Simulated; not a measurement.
# Neighbours in TiSe₂O₆, shell by shell

TiSe₂O₆ in the monoclinic space group P2₁/c, a = 4.771 Å, b = 8.331 Å, c = 6.847 Å and β = 110.9°. This is the relaxed structure, by r²SCAN.

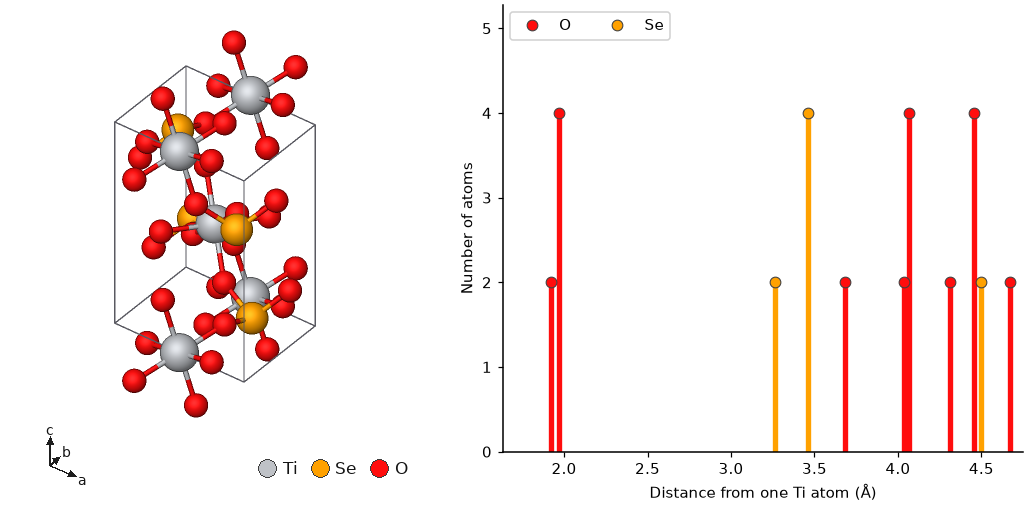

Counting outward from one Ti, the atoms come in shells: 2 O at 1.92 Å, 4 O at 1.97 Å, 2 Se at 3.26 Å and 4 Se at 3.46 Å. These are the distances at which a pair distribution function of the crystal peaks.

| distance (Å) | element | atoms |
| --- | --- | --- |
| 1.920 | O | 2 |
| 1.967 | O | 4 |
| 3.262 | Se | 2 |
| 3.460 | Se | 4 |
| 3.685 | O | 2 |
| 4.039 | O | 2 |
| 4.065 | O | 4 |
| 4.313 | O | 2 |
| 4.453 | O | 4 |
| 4.499 | Se | 2 |
| 4.670 | O | 2 |

Whether TiSe₂O₆ takes this structure at room conditions isn't tested here.

Cost of the run (cell relaxation, r2SCAN, TiSe2O6, 18 atoms, k-mesh 6×4×4, cutoff 500 eV): 44 s of wall time on 4 threads of AMD EPYC 9R45 (Zen 5), shared host.
